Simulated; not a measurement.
Run report: La₂Fe₂Se₂O₃, single-point calculation (part 1 of 2)

System: La₂Fe₂Se₂O₃ (9 atoms in the cell).
Method: DFT PBE+U, spin-orbit coupling, plane waves, PAW, Ueff = 4 eV on Fe d.

The structure derives from a Materials Project entry. Figures and captions count atoms from 1; the log counts them from 0 in places.

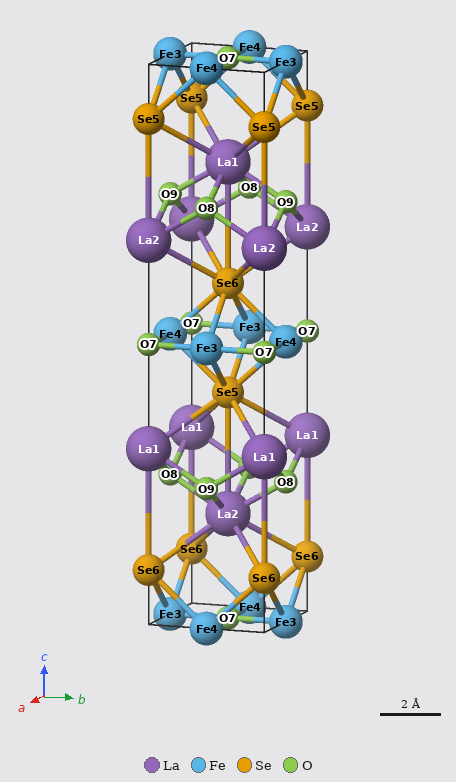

The input geometry (ball-and-stick view of the cell 2 times as large as that of the calculation, set on its symmetry axes, seen slightly off an axis; atoms are numbered from 1 in the order of the input).

**Input**
```yaml
crystal:
  lattice:
    - [-2.0590109958, 2.0590145989, 9.506619103]
    - [2.0590109958, -2.0590145989, 9.506619103]
    - [2.0590109958, 2.0590145989, -9.506619103]
  atoms:
    - { symbol: La, position: [0.3138908748, 0.3138908748, 0.0] }
    - { symbol: La, position: [0.6861091252, 0.6861091252, 0.0] }
    - { symbol: Fe, position: [0.0, 0.5, 0.5], spin: 4.0, spin_axis: [0.70710616, 0.7071074, 0.0] }
    - { symbol: Fe, position: [0.5, 0.0, 0.5], spin: 4.0, spin_axis: [-0.70710616, -0.7071074, 0.0] }
    - { symbol: Se, position: [0.9024885035, 0.9024885035, 0.0] }
    - { symbol: Se, position: [0.0975114965, 0.0975114965, 0.0] }
    - { symbol: O, position: [0.5, 0.5, 0.0] }
    - { symbol: O, position: [0.2500002052, 0.7500002052, 0.5] }
    - { symbol: O, position: [0.7499997948, 0.2499997948, 0.5] }
basis:
  ecutwfc: 420
  ecutrho_ratio: 4
kpoints:
  mp_grid: { grid: [5, 5, 5] }
hamiltonian:
  xc: pbe
  hubbard: { sites: [{ species: Fe, l: d, u_eff: 4.0 }] }
scf:
  occupations: { method: gaussian, width: 0.05 }
  convergence: { dr2_threshold: 1.0e-10 }
output:
  forces: true
  stress: true
  eigenvalues: true
  populations: true
  hubbard: { sites: [{ species: La, l: f }, { species: Fe, l: d }] }
magnetization:
  noncollinear: true
  spin_orbit: true
```

Hardware: 8 threads of Intel Xeon @ 2.50GHz (Skylake/Cascade Lake), 189 GiB of memory available, shared host.

Command:
```bash
dft run input.yaml --threads 8 --pin off --max-ram 22528MiB --backend cpu --events-out ev --progress --plain --runs-dir out
```

**Log**
```
basis.fft_grid_basis auto: the FFT boxes are laid along the combinations [[1, 0, 1], [0, 1, 1], [0, 0, 1]] of the cell's own vectors, 4.118, 4.118 and 9.943 Å long. The dense box has 30×30×72 points. Along the cell's own vectors, as sized, it would have 72×72×72, 5.76 times as many. basis.fft_grid_basis: typed keeps the cell's own vectors: state it where this run's energies or levels are differenced outside the engine with another run's, or held beside a run that keeps those vectors.
La: projections on atomic orbitals take those of the free atom [Kr 4d10] 4f0 5s2 5p6 5d1 6s2, of charge +0.00 (hamiltonian.pseudopotentials.projection_atoms); the dataset's partial waves leave at most 8.5e-6 of an orbital's norm unspanned inside its sphere
Fe: projections on atomic orbitals take those of the free atom [Ne] 3s2 3p6 3d6 4s2, of charge +0.00 (hamiltonian.pseudopotentials.projection_atoms); the dataset's partial waves leave at most 1.4e-9 of an orbital's norm unspanned inside its sphere
Se: projections on atomic orbitals take those of the free atom [Ar] 3d10 4s2 4p4, of charge +0.00 (hamiltonian.pseudopotentials.projection_atoms); the dataset's partial waves leave at most 1.8e-9 of an orbital's norm unspanned inside its sphere
O: projections on atomic orbitals take those of the free atom [He] 2s2 2p4, of charge +0.00 (hamiltonian.pseudopotentials.projection_atoms); the dataset's partial waves leave at most 1.5e-11 of an orbital's norm unspanned inside its sphere
Engine: dft, x86_64-unknown-linux-gnu
Pseudopotentials: kind: paw_fr
Pseudopotential: La, paw_fr, valence charge 11, recommended cutoff 420 eV (normal), La.paw#standard-fr
Pseudopotential: Fe, paw_fr, valence charge 16, recommended cutoff 420 eV (normal), Fe.paw#standard-fr
Pseudopotential: Se, paw_fr, valence charge 16, recommended cutoff 420 eV (normal), Se.paw#standard-fr
Pseudopotential: O, paw_fr, valence charge 6, recommended cutoff 420 eV (normal), O.paw#standard-fr
Functional definition: PBE
  parameter kappa = 0.804
  parameter beta = 0.06672455060314922
  exchange = pbe_x(kappa = kappa, mu = beta*pi^2/3)
  correlation = pbe_c(beta = beta)
Crystal: 9 atoms, lattice volume = 161.215 Å³
Basis set: ecut = 420 eV, 3179 PW (Γ), FFT grids on a1+a3, a2+a3, a3, exchange–correlation on 60×60×144 points (8 copies of the dense FFT grid, shifted against one another)
Bands: 126, of which v1, the nominal top of the filled ones, is band 104 counted from 1 (103 counted from 0)
Symmetry: 2 space group operations + 2 with time reversal
k-points: 39 of 125 (time reversal used)
Projection manifold: j_resolved (fully-relativistic pseudo-atomic orbitals)
Non-local potential: La, projectors of the file, l = 0: 3, l = 1: 4, l = 2: 4, l = 3: 6
Non-local potential: Fe, projectors of the file, l = 0: 3, l = 1: 4, l = 2: 6, l = 3: 2
Non-local potential: Se, projectors of the file, l = 0: 2, l = 1: 4, l = 2: 6, l = 3: 2
Non-local potential: O, projectors of the file, l = 0: 2, l = 1: 4, l = 2: 2
PAW form: soft (Blöchl's): semilocal exchange-correlation on the pseudo side does not see the compensation charge
PAW one-centre angular grid: La, 590 points (default); XC on 64 Gauss nodes
PAW one-centre angular grid: Fe, 590 points (default); XC on 64 Gauss nodes
PAW one-centre angular grid: Se, 590 points (default); XC on 96 Gauss nodes
PAW one-centre angular grid: O, 110 points (default); XC on 64 Gauss nodes
Initial density: superposition of atomic densities (chi_scale 0.1, normalization cell, long waves kept (reshape's long-wave potential 0.26 eV rms))
Starting moments: Σ|m| = 8 μB on 2 of 9 sites
Initial wavefunctions: pseudopotential atomic-orbital guess
Functional: x = pbe(κ = 0.804, μ = 0.2195149727645171), c = pbe(β = 0.06672455060314922)
SCF iter   1: F=—  HF=-34119.773739 eV  |F-HF|=—  |Δ(HF+E_count)|=         —  Δρ=9.57e-2  dr2=1.42e1  dr2_m=7.03e-1  ethr=3.10e-3  |M|=5.33e-4 ∫|m|=6.83e0 μB  |m|>n=0.0e0 m-floor=0.0e0 τ_xc=1.5e-13 mc-row=0.0e0  β_m=0.30  ⟨swp⟩=5.1  Hψ=21605  notcnv=0
preconditioner: auto → Kerker (q_TF=auto, 2.536 Å⁻¹)  [metal: Δε(μ)=0.001 eV  Ē_g=9.200 eV  σ=0.050 eV  W_gap=0.01  n_scr=50 (ndim 8)  ℏωp=23.4 eV  f_vac=0.000  D(μ)=13.93/eV (n_scr^D=178)]
spin=Noncollinear: Kerker preconditioning applied to the charge; magnetization (m_x, m_y, m_z) channels mix plain (no charge-response kernel on spin).
SCF iter   2: F=—  HF=-34119.069015 eV  |F-HF|=—  |Δ(HF+E_count)|=   7.05e-1  Δρ=4.14e-2  dr2=2.24e0  dr2_m=3.98e-1  ethr=3.10e-3  |M|=1.01e-3 ∫|m|=7.50e0 μB  |m|>n=0.0e0 m-floor=0.0e0 τ_xc=1.2e-3 mc-row=0.0e0  β_m=1.00  ⟨swp⟩=4.2  Hψ=11127  notcnv=0  defer=424
preconditioner: auto → Resta (q_TF=auto, 2.536 Å⁻¹)  ε∞=6.8  [insulator: Δε(μ)=0.462 eV  Ē_g=9.737 eV  σ=0.050 eV  W_gap=1.00  n_scr=50 (ndim 8)  ℏωp=23.4 eV  f_vac=0.000  D(μ)=0.00/eV (n_scr^D=0)  ε∞_Penn≈6.8]
spin=Noncollinear: Resta preconditioning applied to the charge; magnetization (m_x, m_y, m_z) channels mix plain (no charge-response kernel on spin).
SCF iter   3: F=—  HF=-34119.895102 eV  |F-HF|=—  |Δ(HF+E_count)|=   8.26e-1  Δρ=3.10e-2  dr2=1.06e0  dr2_m=2.37e-1  ethr=2.15e-3  |M|=1.37e-3 ∫|m|=7.47e0 μB  |m|>n=0.0e0 m-floor=0.0e0 τ_xc=1.1e-1 mc-row=0.0e0  β_m=1.00  ⟨swp⟩=4.6  Hψ=6489  notcnv=0  defer=552
SCF iter   4: F=—  HF=-34120.317338 eV  |F-HF|=—  |Δ(HF+E_count)|=   4.22e-1  Δρ=1.59e-2  dr2=1.33e-1  dr2_m=1.45e-1  ethr=1.02e-3  |M|=1.48e-3 ∫|m|=7.48e0 μB  |m|>n=0.0e0 m-floor=0.0e0 τ_xc=6.3e-2 mc-row=0.0e0  β_m=1.00  ⟨swp⟩=4.5  Hψ=7739  notcnv=0  defer=552
SCF iter   5: F=—  HF=-34120.627121 eV  |F-HF|=—  |Δ(HF+E_count)|=   3.10e-1  Δρ=1.18e-2  dr2=3.76e-2  dr2_m=8.49e-2  ethr=1.28e-4  |M|=1.58e-3 ∫|m|=7.49e0 μB  |m|>n=0.0e0 m-floor=0.0e0 τ_xc=3.6e-2 mc-row=0.0e0  β_m=1.00  ⟨swp⟩=4.1  Hψ=7487  notcnv=0  defer=552
SCF iter   6: F=—  HF=-34120.790684 eV  |F-HF|=—  |Δ(HF+E_count)|=   1.64e-1  Δρ=8.55e-3  dr2=4.66e-3  dr2_m=4.72e-2  ethr=3.62e-5  |M|=1.69e-3 ∫|m|=7.49e0 μB  |m|>n=0.0e0 m-floor=0.0e0 τ_xc=2.2e-2 mc-row=0.0e0  β_m=1.00  ⟨swp⟩=2.5  Hψ=9174  notcnv=0  defer=570
SCF iter   7: F=—  HF=-34120.878134 eV  |F-HF|=—  |Δ(HF+E_count)|=   8.75e-2  Δρ=6.19e-3  dr2=7.46e-4  dr2_m=2.57e-2  ethr=4.48e-6  |M|=1.81e-3 ∫|m|=7.50e0 μB  |m|>n=0.0e0 m-floor=0.0e0 τ_xc=1.6e-2 mc-row=0.0e0  β_m=1.00  ⟨swp⟩=3.5  Hψ=8934  notcnv=0  defer=570
SCF iter   8: F=—  HF=-34120.924050 eV  |F-HF|=—  |Δ(HF+E_count)|=   4.59e-2  Δρ=4.51e-3  dr2=3.06e-4  dr2_m=1.41e-2  ethr=7.17e-7  |M|=1.95e-3 ∫|m|=7.50e0 μB  |m|>n=0.0e0 m-floor=0.0e0 τ_xc=1.5e-2 mc-row=0.0e0  β_m=0.30  ⟨swp⟩=2.9  Hψ=9792  notcnv=0  defer=587
Mixer restart at iter 8: flushing history
spin-set hold released at iteration 8 (site moments contracting): the magnetisation degrees of freedom join the quasi-Newton model from the next iteration; the mixer history was flushed
SCF iter   9: F=—  HF=-34120.948213 eV  |F-HF|=—  |Δ(HF+E_count)|=   2.42e-2  Δρ=3.32e-3  dr2=3.19e-4  dr2_m=7.67e-3  ethr=2.94e-7  |M|=2.05e-3 ∫|m|=7.51e0 μB  |m|>n=0.0e0 m-floor=0.0e0 τ_xc=1.4e-2 mc-row=0.0e0  β_m=0.65  ⟨swp⟩=2.9  Hψ=9199  notcnv=0  defer=587
SCF iter  10: F=—  HF=-34120.975802 eV  |F-HF|=—  |Δ(HF+E_count)|=   2.76e-2  Δρ=4.53e-4  dr2=2.03e-4  dr2_m=5.47e-5  ethr=2.94e-7  |M|=2.55e-3 ∫|m|=7.52e0 μB  |m|>n=0.0e0 m-floor=0.0e0 τ_xc=1.7e-2 mc-row=0.0e0  β_m=0.82  ⟨swp⟩=4.1  Hψ=12901  notcnv=0  defer=591
SCF iter  11: F=—  HF=-34120.976203 eV  |F-HF|=—  |Δ(HF+E_count)|=   4.01e-4  Δρ=4.49e-4  dr2=2.46e-4  dr2_m=2.15e-5  ethr=1.95e-7  |M|=2.85e-3 ∫|m|=7.52e0 μB  |m|>n=0.0e0 m-floor=0.0e0 τ_xc=1.8e-2 mc-row=0.0e0  β_m=0.91  ⟨swp⟩=2.9  Hψ=10744  notcnv=0  defer=598
SCF iter  12: F=—  HF=-34120.976405 eV  |F-HF|=—  |Δ(HF+E_count)|=   2.02e-4  Δρ=2.49e-4  dr2=7.13e-5  dr2_m=7.89e-6  ethr=1.95e-7  |M|=3.25e-3 ∫|m|=7.52e0 μB  |m|>n=0.0e0 m-floor=0.0e0 τ_xc=2.0e-2 mc-row=0.0e0  β_m=0.96  ⟨swp⟩=2.7  Hψ=7166  notcnv=0  defer=598
SCF iter  13: F=—  HF=-34120.976524 eV  |F-HF|=—  |Δ(HF+E_count)|=   1.19e-4  Δρ=1.99e-4  dr2=4.14e-5  dr2_m=1.92e-6  ethr=6.85e-8  |M|=3.83e-3 ∫|m|=7.52e0 μB  |m|>n=0.0e0 m-floor=0.0e0 τ_xc=2.2e-2 mc-row=0.0e0  β_m=0.86  ⟨swp⟩=3.0  Hψ=9461  notcnv=0  defer=598
SCF iter  14: F=—  HF=-34120.976554 eV  |F-HF|=—  |Δ(HF+E_count)|=   3.06e-5  Δρ=7.93e-5  dr2=9.32e-6  dr2_m=6.15e-7  ethr=3.98e-8  |M|=4.25e-3 ∫|m|=7.52e0 μB  |m|>n=0.0e0 m-floor=0.0e0 τ_xc=2.3e-2 mc-row=0.0e0  β_m=0.86  ⟨swp⟩=3.0  Hψ=9422  notcnv=0  defer=598
SCF iter  15: F=—  HF=-34120.976781 eV  |F-HF|=—  |Δ(HF+E_count)|=   2.26e-4  Δρ=2.26e-5  dr2=6.22e-7  dr2_m=2.10e-7  ethr=8.96e-9  |M|=4.73e-3 ∫|m|=7.52e0 μB  |m|>n=0.0e0 m-floor=0.0e0 τ_xc=2.3e-2 mc-row=0.0e0  β_m=0.93  ⟨swp⟩=2.8  Hψ=8699  notcnv=0  defer=602
SCF iter  16: F=—  HF=-34120.976786 eV  |F-HF|=—  |Δ(HF+E_count)|=   5.36e-6  Δρ=2.95e-5  dr2=1.12e-6  dr2_m=1.56e-7  ethr=5.98e-10  |M|=5.23e-3 ∫|m|=7.52e0 μB  |m|>n=0.0e0 m-floor=0.0e0 τ_xc=2.3e-2 mc-row=0.0e0  β_m=0.96  ⟨swp⟩=3.1  Hψ=9367  notcnv=0  defer=602
SCF iter  17: F=—  HF=-34120.976791 eV  |F-HF|=—  |Δ(HF+E_count)|=   4.55e-6  Δρ=2.32e-5  dr2=6.46e-7  dr2_m=1.28e-7  ethr=5.98e-10  |M|=6.14e-3 ∫|m|=7.52e0 μB  |m|>n=0.0e0 m-floor=0.0e0 τ_xc=2.3e-2 mc-row=0.0e0  β_m=0.98  ⟨swp⟩=3.0  Hψ=9740  notcnv=0  defer=602
SCF iter  18: F=—  HF=-34120.976792 eV  |F-HF|=—  |Δ(HF+E_count)|=   1.34e-6  Δρ=1.27e-5  dr2=2.44e-7  dr2_m=1.19e-7  ethr=5.98e-10  |M|=7.06e-3 ∫|m|=7.52e0 μB  |m|>n=0.0e0 m-floor=0.0e0 τ_xc=2.4e-2 mc-row=0.0e0  β_m=0.90  ⟨swp⟩=2.9  Hψ=9134  notcnv=0  defer=602
SCF iter  19: F=—  HF=-34120.976792 eV  |F-HF|=—  |Δ(HF+E_count)|=   6.81e-8  Δρ=1.27e-5  dr2=5.98e-8  dr2_m=1.20e-7  ethr=2.35e-10  |M|=7.81e-3 ∫|m|=7.52e0 μB  |m|>n=0.0e0 m-floor=0.0e0 τ_xc=2.4e-2 mc-row=0.0e0  β_m=0.95  ⟨swp⟩=3.0  Hψ=9182  notcnv=0  defer=602
SCF iter  20: F=—  HF=-34120.976792 eV  |F-HF|=—  |Δ(HF+E_count)|=   1.64e-7  Δρ=1.25e-5  dr2=2.92e-9  dr2_m=1.15e-7  ethr=5.75e-11  |M|=8.55e-3 ∫|m|=7.52e0 μB  |m|>n=0.0e0 m-floor=0.0e0 τ_xc=2.4e-2 mc-row=0.0e0  β_m=0.97  ⟨swp⟩=3.0  Hψ=8690  notcnv=0  defer=602
SCF iter  21: F=—  HF=-34120.976792 eV  |F-HF|=—  |Δ(HF+E_count)|=   1.96e-7  Δρ=1.22e-5  dr2=1.98e-8  dr2_m=1.09e-7  ethr=2.80e-12  |M|=9.30e-3 ∫|m|=7.52e0 μB  |m|>n=0.0e0 m-floor=0.0e0 τ_xc=2.4e-2 mc-row=0.0e0  β_m=0.99  ⟨swp⟩=3.9  Hψ=12628  notcnv=0  defer=602
SCF iter  22: F=—  HF=-34120.976793 eV  |F-HF|=—  |Δ(HF+E_count)|=   2.39e-7  Δρ=1.19e-5  dr2=1.67e-8  dr2_m=1.03e-7  ethr=2.80e-12  |M|=1.05e-2 ∫|m|=7.52e0 μB  |m|>n=0.0e0 m-floor=0.0e0 τ_xc=2.3e-2 mc-row=0.0e0  β_m=0.99  ⟨swp⟩=4.0  Hψ=12294  notcnv=0  defer=602
SCF iter  23: F=—  HF=-34120.976793 eV  |F-HF|=—  |Δ(HF+E_count)|=   2.30e-7  Δρ=1.16e-5  dr2=2.62e-8  dr2_m=9.83e-8  ethr=2.80e-12  |M|=1.17e-2 ∫|m|=7.52e0 μB  |m|>n=0.0e0 m-floor=0.0e0 τ_xc=2.3e-2 mc-row=0.0e0  β_m=0.72  ⟨swp⟩=4.0  Hψ=13474  notcnv=0  defer=602
SCF iter  24: F=—  HF=-34120.976793 eV  |F-HF|=—  |Δ(HF+E_count)|=   4.48e-7  Δρ=1.09e-5  dr2=6.21e-9  dr2_m=8.88e-8  ethr=2.80e-12  |M|=1.46e-2 ∫|m|=7.52e0 μB  |m|>n=0.0e0 m-floor=0.0e0 τ_xc=2.3e-2 mc-row=0.0e0  β_m=0.52  ⟨swp⟩=4.2  Hψ=14073  notcnv=0  defer=602
SCF iter  25: F=—  HF=-34120.976794 eV  |F-HF|=—  |Δ(HF+E_count)|=   3.65e-7  Δρ=1.04e-5  dr2=3.75e-9  dr2_m=8.01e-8  ethr=2.80e-12  |M|=1.68e-2 ∫|m|=7.52e0 μB  |m|>n=0.0e0 m-floor=0.0e0 τ_xc=2.3e-2 mc-row=0.0e0  β_m=0.55  ⟨swp⟩=4.0  Hψ=14023  notcnv=0  defer=602
SCF iter  26: F=—  HF=-34120.976794 eV  |F-HF|=—  |Δ(HF+E_count)|=   4.71e-7  Δρ=9.70e-6  dr2=2.43e-9  dr2_m=6.97e-8  ethr=2.80e-12  |M|=2.01e-2 ∫|m|=7.52e0 μB  |m|>n=0.0e0 m-floor=0.0e0 τ_xc=2.3e-2 mc-row=0.0e0  β_m=0.30  ⟨swp⟩=4.3  Hψ=14070  notcnv=0  defer=602
SCF iter  27: F=—  HF=-34120.976795 eV  |F-HF|=—  |Δ(HF+E_count)|=   4.86e-7  Δρ=8.94e-6  dr2=3.24e-9  dr2_m=5.83e-8  ethr=2.33e-12  |M|=2.37e-2 ∫|m|=7.52e0 μB  |m|>n=0.0e0 m-floor=0.0e0 τ_xc=2.3e-2 mc-row=0.0e0  β_m=0.34  ⟨swp⟩=4.7  Hψ=14121  notcnv=0  defer=602
SCF iter  28: F=—  HF=-34120.976795 eV  |F-HF|=—  |Δ(HF+E_count)|=   5.76e-7  Δρ=7.84e-6  dr2=3.97e-9  dr2_m=4.54e-8  ethr=2.33e-12  |M|=2.88e-2 ∫|m|=7.52e0 μB  |m|>n=0.0e0 m-floor=0.0e0 τ_xc=2.4e-2 mc-row=0.0e0  β_m=1.00  ⟨swp⟩=5.0  Hψ=14248  notcnv=0  defer=602
SCF iter  29: F=—  HF=-34120.976796 eV  |F-HF|=—  |Δ(HF+E_count)|=   8.67e-7  Δρ=5.96e-6  dr2=1.33e-8  dr2_m=2.52e-8  ethr=2.33e-12  |M|=3.95e-2 ∫|m|=7.52e0 μB  |m|>n=0.0e0 m-floor=0.0e0 τ_xc=2.4e-2 mc-row=0.0e0  β_m=1.00  ⟨swp⟩=5.4  Hψ=17963  notcnv=0  defer=602
SCF iter  30: F=—  HF=-34120.976796 eV  |F-HF|=—  |Δ(HF+E_count)|=   4.44e-7  Δρ=4.47e-6  dr2=1.29e-8  dr2_m=1.49e-8  ethr=2.33e-12  |M|=4.72e-2 ∫|m|=7.52e0 μB  |m|>n=0.0e0 m-floor=0.0e0 τ_xc=2.4e-2 mc-row=0.0e0  β_m=1.00  ⟨swp⟩=5.0  Hψ=16454  notcnv=0  defer=602
SCF iter  31: F=—  HF=-34120.976797 eV  |F-HF|=—  |Δ(HF+E_count)|=   3.02e-7  Δρ=5.10e-6  dr2=2.45e-8  dr2_m=8.02e-9  ethr=2.33e-12  |M|=5.35e-2 ∫|m|=7.52e0 μB  |m|>n=0.0e0 m-floor=0.0e0 τ_xc=2.4e-2 mc-row=0.0e0  β_m=1.00  ⟨swp⟩=5.0  Hψ=14691  notcnv=0  defer=602
SCF iter  32: F=—  HF=-34120.976797 eV  |F-HF|=—  |Δ(HF+E_count)|=   1.70e-7  Δρ=6.16e-6  dr2=3.98e-8  dr2_m=4.12e-9  ethr=2.33e-12  |M|=5.98e-2 ∫|m|=7.52e0 μB  |m|>n=0.0e0 m-floor=0.0e0 τ_xc=2.4e-2 mc-row=0.0e0  β_m=1.00  ⟨swp⟩=5.0  Hψ=14891  notcnv=0  defer=602
SCF iter  33: F=—  HF=-34120.976797 eV  |F-HF|=—  |Δ(HF+E_count)|=   1.16e-7  Δρ=4.52e-6  dr2=2.33e-8  dr2_m=2.25e-9  ethr=2.33e-12  |M|=6.11e-2 ∫|m|=7.52e0 μB  |m|>n=0.0e0 m-floor=0.0e0 τ_xc=2.4e-2 mc-row=0.0e0  β_m=0.92  ⟨swp⟩=4.0  Hψ=14026  notcnv=0  defer=602
SCF iter  34: F=—  HF=-34120.976797 eV  |F-HF|=—  |Δ(HF+E_count)|=   6.76e-9  Δρ=2.38e-6  dr2=6.32e-9  dr2_m=1.04e-9  ethr=2.33e-12  |M|=6.11e-2 ∫|m|=7.52e0 μB  |m|>n=0.0e0 m-floor=0.0e0 τ_xc=2.4e-2 mc-row=0.0e0  β_m=0.96  ⟨swp⟩=3.2  Hψ=10119  notcnv=0  defer=602
SCF iter  35: F=—  HF=-34120.976797 eV  |F-HF|=—  |Δ(HF+E_count)|=   1.02e-8  Δρ=1.38e-6  dr2=2.24e-9  dr2_m=3.64e-10  ethr=2.33e-12  |M|=6.11e-2 ∫|m|=7.52e0 μB  |m|>n=0.0e0 m-floor=0.0e0 τ_xc=2.4e-2 mc-row=0.0e0  β_m=0.98  ⟨swp⟩=3.0  Hψ=9762  notcnv=0  defer=602
SCF iter  36: F=—  HF=-34120.976797 eV  |F-HF|=—  |Δ(HF+E_count)|=   5.69e-9  Δρ=1.45e-6  dr2=2.63e-9  dr2_m=8.80e-11  ethr=2.16e-12  |M|=6.11e-2 ∫|m|=7.52e0 μB  |m|>n=0.0e0 m-floor=0.0e0 τ_xc=2.4e-2 mc-row=0.0e0  β_m=0.83  ⟨swp⟩=3.0  Hψ=9822  notcnv=0  defer=602
SCF iter  37: F=—  HF=-34120.976797 eV  |F-HF|=—  |Δ(HF+E_count)|=  8.00e-10  Δρ=4.76e-7  dr2=2.97e-10  dr2_m=3.17e-11  ethr=2.16e-12  |M|=6.11e-2 ∫|m|=7.52e0 μB  |m|>n=0.0e0 m-floor=0.0e0 τ_xc=2.4e-2 mc-row=0.0e0  β_m=0.91  ⟨swp⟩=2.9  Hψ=8633  notcnv=0  defer=602
SCF iter  38: F=—  HF=-34120.976797 eV  |F-HF|=—  |Δ(HF+E_count)|=  5.75e-10  Δρ=2.29e-7  dr2=5.66e-11  dr2_m=1.09e-11  ethr=1.00e-12  |M|=6.11e-2 ∫|m|=7.52e0 μB  |m|>n=0.0e0 m-floor=0.0e0 τ_xc=2.4e-2 mc-row=0.0e0  β_m=0.96  ⟨swp⟩=16.3  Hψ=32829  notcnv=0
SCF iter  39: F=—  HF=-34120.976797 eV  |F-HF|=—  |Δ(HF+E_count)|=  3.35e-10  Δρ=3.18e-7  dr2=1.21e-10  dr2_m=7.85e-12  ethr=1.00e-12  |M|=6.11e-2 ∫|m|=7.52e0 μB  |m|>n=0.0e0 m-floor=0.0e0 τ_xc=2.4e-2 mc-row=0.0e0  β_m=0.98  ⟨swp⟩=4.3  Hψ=17324  notcnv=0
SCF iter  40: F=—  HF=-34120.976797 eV  |F-HF|=—  |Δ(HF+E_count)|=  1.96e-10  Δρ=2.88e-7  dr2=1.00e-10  dr2_m=5.77e-12  ethr=1.00e-12  |M|=6.12e-2 ∫|m|=7.52e0 μB  |m|>n=0.0e0 m-floor=0.0e0 τ_xc=2.4e-2 mc-row=0.0e0  β_m=0.99  ⟨swp⟩=3.1  Hψ=18166  notcnv=0
SCF iter  41: F=-34120.976797 eV  HF=-34120.976797 eV  |F-HF|=4.37e-11  |Δ(HF+E_count)|=  1.60e-10  Δρ=2.16e-7  dr2=5.05e-11  dr2_m=4.02e-12  ethr=1.00e-12  |M|=6.12e-2 ∫|m|=7.52e0 μB  |m|>n=0.0e0 m-floor=0.0e0 τ_xc=2.4e-2 mc-row=0.0e0  ⟨swp⟩=4.4  Hψ=17318  notcnv=0
SCF 1 converged in 41 iterations: F = -34120.976797 eV  dr2 = 5.05e-11
  greatest PAW one-centre occupation: 1.002 electrons in one spin orbital (limit 2), on the Fe atom at site 3 (counted from 0), in its partial waves of l = 1
```

Time and hardware: the PBE+U single point with spin-orbit coupling behind this (9 atoms in its input) took 7.1 min of wall time on 8 threads of Intel Xeon at 2.5 GHz (Skylake/Cascade Lake). The machine was shared, and the program was a development build.
